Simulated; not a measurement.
# AlP (F-43m): C_P, q = −1

Aim: the structure, spin and electronic states of C_P in AlP (F-43m) with charge −1. The model is a cell of 64 host atoms with 1 P taken out and 1 C put in.

Calculated with an electronic-structure code; plane-wave PAW DFT, PBE; relaxation and single points of a defect supercell at fixed charge in a uniform background.

## (1) Starting point

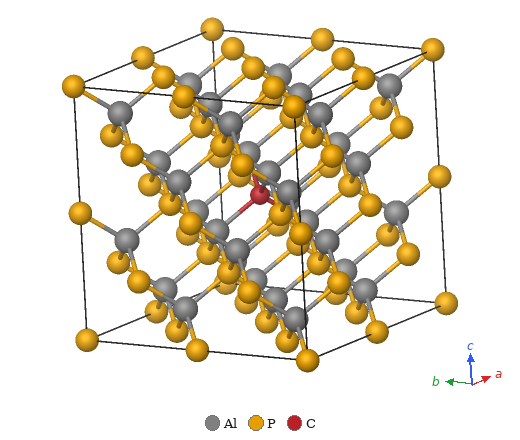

Start, viewed from a free direction; aluminium grey, phosphorus orange, carbon red. Bonds to atoms that aren't drawn are left out. Some periodic images of atoms are drawn too.

The cell holds 64 atoms: 32 Al, 31 P and 1 C. Cell: a = 11.014 Å, b = 11.014 Å, c = 11.014 Å, α = 90.0°, β = 90.0°, γ = 90.0°. It derives from AlP (space group F-43m). Nearest the centre at fractional (0.375, 0.375, 0.375): C8 at 0.00 Å, Al57 at 2.38 Å, Al19 at 2.38 Å, Al34 at 2.38 Å, Al12 at 2.38 Å, P15 at 3.89 Å, P37 at 3.89 Å, P46 at 3.89 Å. The cell carries charge −1.

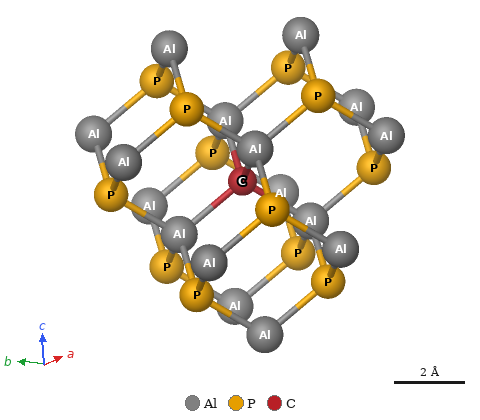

The atoms within 5 Å of the centre.

Structure file:

```xyz
64
Lattice="11.0145 0.0000 0.0000 0.0000 0.0000 -11.0145 0.0000 11.0145 0.0000" Properties=species:S:1:pos:R:3 pbc="T T T"
Al    0.0000    0.0000    0.0000
Al    0.0000    2.7536   -2.7536
Al    2.7536    2.7536    0.0000
Al    2.7536    0.0000   -2.7536
P     1.3768    4.1304   -1.3768
P     1.3768    1.3768   -4.1304
P     4.1304    1.3768   -1.3768
C     4.1304    4.1304   -4.1304
Al    0.0000    5.5072    0.0000
Al    0.0000    8.2608   -2.7536
Al    2.7536    8.2608    0.0000
Al    2.7536    5.5072   -2.7536
P     1.3768    9.6376   -1.3768
P     1.3768    6.8840   -4.1304
P     4.1304    6.8840   -1.3768
P     4.1304    9.6376   -4.1304
Al    0.0000    0.0000   -5.5072
Al    0.0000    2.7536   -8.2608
Al    2.7536    2.7536   -5.5072
Al    2.7536    0.0000   -8.2608
P     1.3768    4.1304   -6.8840
P     1.3768    1.3768   -9.6376
P     4.1304    1.3768   -6.8840
P     4.1304    4.1304   -9.6376
Al    0.0000    5.5072   -5.5072
Al    0.0000    8.2608   -8.2608
Al    2.7536    8.2608   -5.5072
Al    2.7536    5.5072   -8.2608
P     1.3768    9.6376   -6.8840
P     1.3768    6.8840   -9.6376
P     4.1304    6.8840   -6.8840
P     4.1304    9.6376   -9.6376
Al    5.5072    0.0000    0.0000
Al    5.5072    2.7536   -2.7536
Al    8.2608    2.7536    0.0000
Al    8.2608    0.0000   -2.7536
P     6.8840    4.1304   -1.3768
P     6.8840    1.3768   -4.1304
P     9.6376    1.3768   -1.3768
P     9.6376    4.1304   -4.1304
Al    5.5072    5.5072    0.0000
Al    5.5072    8.2608   -2.7536
Al    8.2608    8.2608    0.0000
Al    8.2608    5.5072   -2.7536
P     6.8840    9.6376   -1.3768
P     6.8840    6.8840   -4.1304
P     9.6376    6.8840   -1.3768
P     9.6376    9.6376   -4.1304
Al    5.5072    0.0000   -5.5072
Al    5.5072    2.7536   -8.2608
Al    8.2608    2.7536   -5.5072
Al    8.2608    0.0000   -8.2608
P     6.8840    4.1304   -6.8840
P     6.8840    1.3768   -9.6376
P     9.6376    1.3768   -6.8840
P     9.6376    4.1304   -9.6376
Al    5.5072    5.5072   -5.5072
Al    5.5072    8.2608   -8.2608
Al    8.2608    8.2608   -5.5072
Al    8.2608    5.5072   -8.2608
P     6.8840    9.6376   -6.8840
P     6.8840    6.8840   -9.6376
P     9.6376    6.8840   -6.8840
P     9.6376    9.6376   -9.6376
```

Known beforehand: the electronic dielectric constant, 8.12, and the static one, 10.38, computed on the host (DFPT, PBE).

The cell's shortest repeat is 11.0 Å.

## (2) Relaxing the atoms, PBE

Each atom starts 0.05 Å or so off its site in a random direction: a symmetric start keeps its symmetry, and would miss off-centre moves and Jahn–Teller distortions. Forces are taken at the zone centre alone. The cell holds 1 electron more than the neutral one, with a uniform background that keeps it neutral on the whole.

The input, qm1.relax_smeared/input.yaml:

```yaml
crystal:
  lattice:
    - [5.50722538, 0.0, 0.0]
    - [0.0, 0.0, -5.50722538]
    - [0.0, 5.50722538, 0.0]
  atoms:
    - { symbol: Al, position: [0.0, 0.0, 0.0] }
    - { symbol: Al, position: [0.0, 0.5, 0.5] }
    - { symbol: Al, position: [0.5, 0.0, 0.5] }
    - { symbol: Al, position: [0.5, 0.5, 0.0] }
    - { symbol: P, position: [0.25, 0.25, 0.75] }
    - { symbol: P, position: [0.25, 0.75, 0.25] }
    - { symbol: P, position: [0.75, 0.25, 0.25] }
    - { symbol: P, position: [0.75, 0.75, 0.75] }
  supercell: [2, 2, 2]
  defects: [{ substitution: { at: 7, symbol: C } }]
total_charge: -1
basis:
  ecutwfc: 420
  xc_grid: 2
hamiltonian:
  xc: pbe
kpoints:
  mp_grid: { grid: [1, 1, 1] }
scf:
  occupations: { method: fermi_dirac, width: 0.01 }
  max_iter: 60
output:
  forces: true
  charged_corrections: { epsilon: 8.12, static_epsilon: 10.38 }
relax:
  f_tol: 0.01
  max_steps: 80
  random_displacement: { amplitude: 0.05, seed: 7 }
checkpoint:
  write: "../qm1.relax_smeared.run"
  compress: false
  write_wavefunctions: true
  write_every: 100000
```

Command:

```
$ dft run input.yaml --threads 4 --pin off --max-ram 7536MiB --backend cpu --events-out ev --progress --plain --runs-dir out
```

Numbers of over 12 decimals in the logs are rounded to 6 here.

Log:

```text
[... repeated set-up lines and file paths are left out, and long positions are rounded to six places ...]
Engine: dft, x86_64-unknown-linux-gnu
Pseudopotentials: kind: paw
Pseudopotential: Al, paw, valence charge 3, recommended cutoff 420 eV (normal), Al.paw
Pseudopotential: P, paw, valence charge 5, recommended cutoff 420 eV (normal), P.paw
Pseudopotential: C, paw, valence charge 4, recommended cutoff 420 eV (normal), C.paw
Functional definition: PBE
  parameter kappa = 0.804
  parameter beta = 0.066725
  exchange = pbe_x(kappa = kappa, mu = beta*pi^2/3)
  correlation = pbe_c(beta = beta)
Crystal: 64 atoms, lattice volume = 1336.253 Å³
Basis set: ecut = 420 eV, 26001 PW (Γ), exchange–correlation on 150×150×150 points (8 copies of the dense FFT grid, shifted against one another)
Bands: 192, of which v1, the nominal top of the filled ones, is band 128 counted from 1 (127 counted from 0)
Symmetry: 1 space group operations
k-points: 1
Non-local potential: Al, projectors of the file, l = 0: 2, l = 1: 2, l = 2: 1
Non-local potential: P, projectors of the file, l = 0: 2, l = 1: 2, l = 2: 2
Non-local potential: C, projectors of the file, l = 0: 2, l = 1: 2, l = 2: 1
PAW form: soft (Blöchl's): semilocal exchange-correlation on the pseudo side does not see the compensation charge
PAW one-centre angular grid: Al, 110 points (default); XC on 64 Gauss nodes
PAW one-centre angular grid: P, 110 points (default); XC on 64 Gauss nodes
PAW one-centre angular grid: C, 110 points (default); XC on 64 Gauss nodes
Initial density: superposition of atomic densities (neutral atoms scaled as one to the charged cell's electrons: chi_scale 0, normalization atom), corrected by the library's trained network
Initial wavefunctions: pseudopotential atomic-orbital guess
Functional: x = pbe(κ = 0.804, μ = 0.219515), c = pbe(β = 0.066725)
SCF iter   1: F=—  HF=-40903.484026 eV  |F-HF|=—  |Δ(HF+E_count)|=         —  Δρ=2.14e-3  dr2=3.14e-1  ethr=1.77e-3  ⟨swp⟩=8.0  Hψ=1044  notcnv=0  defer=43
preconditioner: auto → Resta (q_TF=auto, 2.071 Å⁻¹)  ε∞=4.8  [insulator: Δε(μ)=1.111 eV  Ē_g=8.390 eV  σ=0.010 eV  W_gap=1.00  n_scr=202 (ndim 8)  ℏωp=16.3 eV  f_vac=0.000  D(μ)=0.00/eV (n_scr^D=0)  ε∞_Penn≈4.8]
SCF iter   2: F=—  HF=-40903.439631 eV  |F-HF|=—  |Δ(HF+E_count)|=   4.44e-2  Δρ=1.56e-3  dr2=4.40e-2  ethr=1.23e-4  ⟨swp⟩=2.0  Hψ=321  notcnv=0  defer=58
SCF iter   3: F=—  HF=-40903.431338 eV  |F-HF|=—  |Δ(HF+E_count)|=   8.29e-3  Δρ=5.37e-4  dr2=1.53e-2  ethr=1.72e-5  ⟨swp⟩=3.0  Hψ=246  notcnv=0  defer=58
SCF iter   4: F=—  HF=-40903.427771 eV  |F-HF|=—  |Δ(HF+E_count)|=   3.57e-3  Δρ=1.96e-4  dr2=9.91e-4  ethr=5.97e-6  ⟨swp⟩=2.0  Hψ=237  notcnv=0  defer=58
SCF iter   5: F=—  HF=-40903.427142 eV  |F-HF|=—  |Δ(HF+E_count)|=   6.28e-4  Δρ=5.22e-5  dr2=5.90e-5  ethr=3.87e-7  ⟨swp⟩=3.0  Hψ=291  notcnv=0  defer=58
SCF iter   6: F=—  HF=-40903.427174 eV  |F-HF|=—  |Δ(HF+E_count)|=   3.15e-5  Δρ=1.17e-5  dr2=3.36e-6  ethr=2.30e-8  ⟨swp⟩=3.0  Hψ=244  notcnv=0  defer=58
SCF iter   7: F=-40903.427176 eV  HF=-40903.427176 eV  |F-HF|=1.87e-8  |Δ(HF+E_count)|=   2.14e-6  Δρ=2.93e-6  dr2=2.52e-7  ethr=9.77e-10  ⟨swp⟩=4.0  Hψ=525  notcnv=0
SCF 1 converged in 7 iterations: F = -40903.427176 eV  dr2 = 2.52e-7
  greatest PAW one-centre occupation: 0.777 electrons in one spin orbital (limit 2), on the P atom at site 37 (counted from 0), in its partial waves of l = 0
relax step   1: F+E_penalty+E_count = -40903.42717612 eV  Δ(F+E_penalty+E_count) = +0.000e0 eV  max|allowed force component| = 2.314e0 eV/Å  Δτ_max = 0.0000 Å  (7 SCF iters, dr2 threshold 2.50e-6 eV, accepted)
[... the SCF cycles and remarks between the steps are left out from here to the last step ...]
relax step   2: F+E_penalty+E_count = -40905.90572955 eV  Δ(F+E_penalty+E_count) = -2.479e0 eV  max|allowed force component| = 1.203e0 eV/Å  Δτ_max = 0.1990 Å  (5 SCF iters, dr2 threshold 1.00e-4 eV, accepted)
relax step   3: F+E_penalty+E_count = -40906.70666648 eV  Δ(F+E_penalty+E_count) = -8.009e-1 eV  max|allowed force component| = 2.928e-1 eV/Å  Δτ_max = 0.1971 Å  (6 SCF iters, dr2 threshold 9.05e-5 eV, accepted)
relax step   4: F+E_penalty+E_count = -40906.73977642 eV  Δ(F+E_penalty+E_count) = -3.311e-2 eV  max|allowed force component| = 3.824e-2 eV/Å  Δτ_max = 0.0322 Å  (5 SCF iters, dr2 threshold 5.36e-6 eV, accepted)
SCF iter   1: F=—  HF=-40906.742489 eV  |F-HF|=—  |Δ(HF+E_count)|=         —  Δρ=2.98e-4  dr2=1.32e-3  ethr=9.27e-6  ⟨swp⟩=6.0  Hψ=547  notcnv=0  defer=57
SCF iter   2: F=—  HF=-40906.742307 eV  |F-HF|=—  |Δ(HF+E_count)|=   1.82e-4  Δρ=1.65e-4  dr2=3.26e-4  ethr=5.15e-7  ⟨swp⟩=3.0  Hψ=292  notcnv=0  defer=57
SCF iter   3: F=—  HF=-40906.742300 eV  |F-HF|=—  |Δ(HF+E_count)|=   7.19e-6  Δρ=2.86e-5  dr2=1.16e-5  ethr=1.27e-7  ⟨swp⟩=3.0  Hψ=286  notcnv=0  defer=57
SCF iter   4: F=—  HF=-40906.742145 eV  |F-HF|=—  |Δ(HF+E_count)|=   1.54e-4  Δρ=1.12e-5  dr2=2.42e-6  ethr=4.52e-9  ⟨swp⟩=2.0  Hψ=263  notcnv=0  defer=57
SCF iter   5: F=—  HF=-40906.742145 eV  |F-HF|=—  |Δ(HF+E_count)|=   1.11e-7  Δρ=4.18e-6  dr2=3.25e-7  ethr=9.47e-10  ⟨swp⟩=3.0  Hψ=283  notcnv=0  defer=57
SCF iter   6: F=-40906.742145 eV  HF=-40906.742145 eV  |F-HF|=1.28e-8  |Δ(HF+E_count)|=   4.32e-8  Δρ=9.57e-7  dr2=1.80e-8  ethr=3.91e-11  ⟨swp⟩=5.0  Hψ=635  notcnv=0
SCF 5 converged in 6 iterations: F = -40906.742145 eV  dr2 = 1.80e-8
relax step   5: F+E_penalty+E_count = -40906.74214524 eV  Δ(F+E_penalty+E_count) = -2.369e-3 eV  max|allowed force component| = 1.895e-3 eV/Å  Δτ_max = 0.0069 Å  (6 SCF iters, accepted)
NSCF: frozen V_eff on 1 k-points
the band table was solved once a step of the walk had ended and its energy, with any forces and stress, was formed, with the checks that follow a solve (1178 applications of the Hamiltonian). They found nothing against the state; [...]
SCF converged after 6 iterations
Free energy (F): -40906.742145 eV
Harris-Foulkes:  -40906.742145 eV  (|F-HF|=1.28e-8)
Internal energy: -40906.742145 eV  (E = F + TS)
E sigma→0 (E₀):  -40906.742145 eV
Fermi energy:    5.565181 eV
--- Per-component energies (eV) ---
  E_band       = 108.835907
  E_kinetic    = 3008.405108
  E_local      = -2779.147778  (includes V_loc(G=0)·N_el)
  E_nonlocal   = 1410.393294
  E_hartree    = 852.838544
  E_xc         = -3233.069929
  E_vxc        = -2877.196096  (∫ρ·V_xc dr)
  E_paw        = -32707.253858  (= ΣΔE_a)
  E_vpaw       = -359.296360  (= ΣTr[D̂ρ^β])
  E_aug_tail   = 0.000030  (compensation charges beyond the density's cutoff)
  E_ewald      = -7458.907557
  E_smearing   = -0.000000  (= −TS)
  E_closure    = 0.000000  (closes the sum)
  E_deformation_potential = -11.710029  (in the stress; not in F)
  Σ components = -40906.742145   (vs F -40906.742145, Δ=0.00e0)
--- Forces (eV/Å), atoms counted from 1 ---
  atom   1  Al    -0.00002660     0.00000320    -0.00075414
  atom   2  Al    -0.00035394     0.00023498     0.00085318
  [... 5 atoms left out ...]
  atom   8  C      0.00003319     0.00033763     0.00049275
  [... 3 atoms left out ...]
  atom  12  Al    -0.00061324     0.00076944     0.00134634
  [... 2 atoms left out ...]
  atom  15  P     -0.00068848     0.00044820     0.00029319
  [... 3 atoms left out ...]
  atom  19  Al    -0.00017628     0.00038927    -0.00038804
  [... 1 atom left out ...]
  atom  21  P     -0.00053961    -0.00057960    -0.00076191
  [... 1 atom left out ...]
  atom  23  P     -0.00132161    -0.00138040    -0.00026393
  [... 10 atoms left out ...]
  atom  34  Al     0.00056798     0.00084688     0.00059290
  [... 2 atoms left out ...]
  atom  37  P      0.00101370    -0.00033868     0.00031775
  [... 8 atoms left out ...]
  atom  46  P      0.00044072     0.00083301    -0.00189543
  [... 10 atoms left out ...]
  atom  57  Al    -0.00051439     0.00035766    -0.00072734
  [... 7 atoms left out ...]
  max |Σ_I F_I| component: 1.23e-5 eV/Å
--- Charged-cell corrections in eV (Makov–Payne, q = -1.000 e, ε = 10.380) ---
  F (periodic)     = -40906.742145  (uncorrected; the corrections below are reported, never added to it)
  E_corr1          = +0.178676  (monopole, q²α_M/2εL)
  F Makov-Payne    = -40906.563469  (F + E_corr1; no measured alignment; for a localised charge, not one spread in a band: unchecked)
  no potential alignment in this run, which stands beside a crystal: run the host's input off dft write-host-input, and read the two finished runs by dft place-levels (neither reads a slab, a wire or a sheet, whose cell leaves a vacuum)
--- Band table (eV) ---
  k-point 0: bands = ["-6.5581", "-5.7329", "-5.6996", "-5.6995", [... 184 left out ...] "10.7073", "10.7074", "10.7730", "10.7732"]
--- Relaxed structure (5 steps of the walk, 5 accepted, 0 SCFs on fresh bases) ---
  F+E_penalty+E_count = -40906.74214524 eV   max|allowed force component| = 1.895e-3 eV/Å
  atoms:
    - { symbol: Al, position: [0.000597, 0.000292, -0.000262] }
    - { symbol: Al, position: [0.002347, 0.250269, 0.249687] }
    [... 5 atoms left out ...]
    - { symbol: C, position: [0.375393, 0.375083, 0.374490] }
    [... 3 atoms left out ...]
    - { symbol: Al, position: [0.269338, 0.269031, 0.480567] }
    [... 2 atoms left out ...]
    - { symbol: P, position: [0.373996, 0.129992, 0.619615] }
    [... 3 atoms left out ...]
    - { symbol: Al, position: [0.269330, 0.481152, 0.268434] }
    [... 1 atom left out ...]
    - { symbol: P, position: [0.130284, 0.620164, 0.373104] }
    [... 1 atom left out ...]
    - { symbol: P, position: [0.374021, 0.620189, 0.129444] }
    [... 10 atoms left out ...]
    - { symbol: Al, position: [0.481432, 0.269010, 0.268412] }
    [... 2 atoms left out ...]
    - { symbol: P, position: [0.620454, 0.129977, 0.373098] }
    [... 8 atoms left out ...]
    - { symbol: P, position: [0.620480, 0.376450, 0.619602] }
    [... 10 atoms left out ...]
    - { symbol: Al, position: [0.481467, 0.481123, 0.480565] }
    [... 7 atoms left out ...]
```

Wall time 16 s (4 threads of Intel Xeon Platinum 8559C (Emerald Rapids), shared host); peak memory 1.2 GiB.

Step by step:

```
step  energy less that of the first step (eV)  largest force component (eV/Å)
   1                                   0.0000                          2.3143
   2                                  -2.4786                          1.2031
   3                                  -3.2795                          0.2928
   4                                  -3.3126                          0.0382
   5                                  -3.3150                          0.0019
```

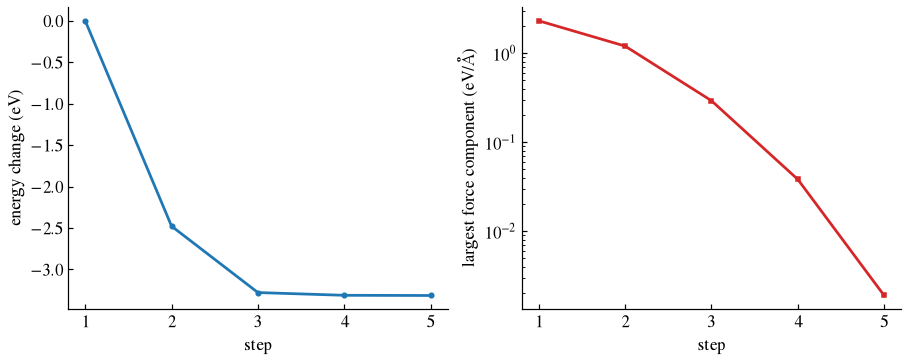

Energy and largest force along the relaxation.

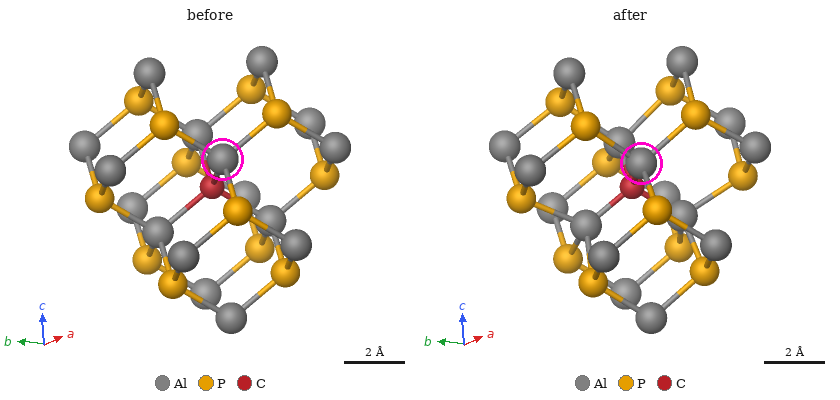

Before and after: the atoms that start within 5 Å of the centre. Al12, which moves most, is ringed if it is among them.

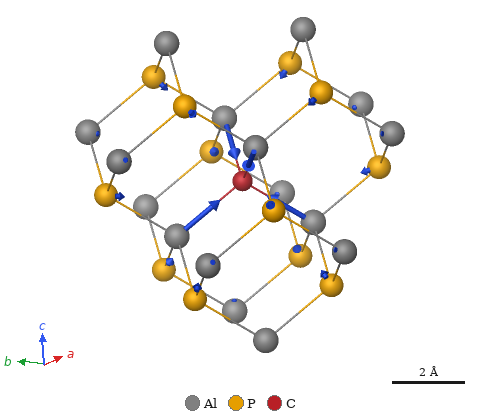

Displacements in the relaxation from the typed sites near the centre, exaggerated, the mean shift taken out; the longest in the cell stands for 0.36 Å.

The atoms that moved most (Å, from the sites as typed, ahead of the random displacement, the mean shift of all atoms taken out):

```
atom      dx      dy      dz  length
Al12   0.209  -0.209  -0.209   0.362
Al57  -0.208  -0.209   0.209   0.361
Al19   0.209   0.208   0.208   0.361
Al34  -0.209   0.208  -0.209   0.361
 P31   0.015  -0.054   0.054   0.078
  P5   0.054   0.015  -0.054   0.078
 P37  -0.054  -0.016  -0.054   0.078
 P14   0.054  -0.054   0.015   0.078
```

The largest force component ends at 0.0019 eV/Å, within the tolerance of 0.01 eV/Å. The energy fell by 3.31 eV, counted from the randomly displaced start.

Neighbours of C8 at the end:

```
atom  distance (Å)
Al12         2.023
Al19         2.023
Al57         2.023
Al34         2.023
 P31         3.818
 P23         3.818
 P38         3.818
  P6         3.818
 P37         3.818
  P5         3.818
 P53         3.818
 P21         3.818
  P7         3.818
 P14         3.818
 P46         3.818
 P15         3.818
```

(Part 1 of 2 ends here.)

[Logs are printed without paths, hosts, clocks, repeated set-up lines and the standing remarks that a program may print on its own settings, such as how far it seeks lower states.]

[Hosts, paths, dates, database ids (printed as entryN), source tags and the programs' standing remarks are cut or masked in the printed files.]

[A defect's name tells the site on which it was built; relaxed atoms can leave that site.]

[For some hosts the program warned that the k-mesh of the response run may be too coarse for force constants and the static dielectric constant; such warnings are not shown here.]
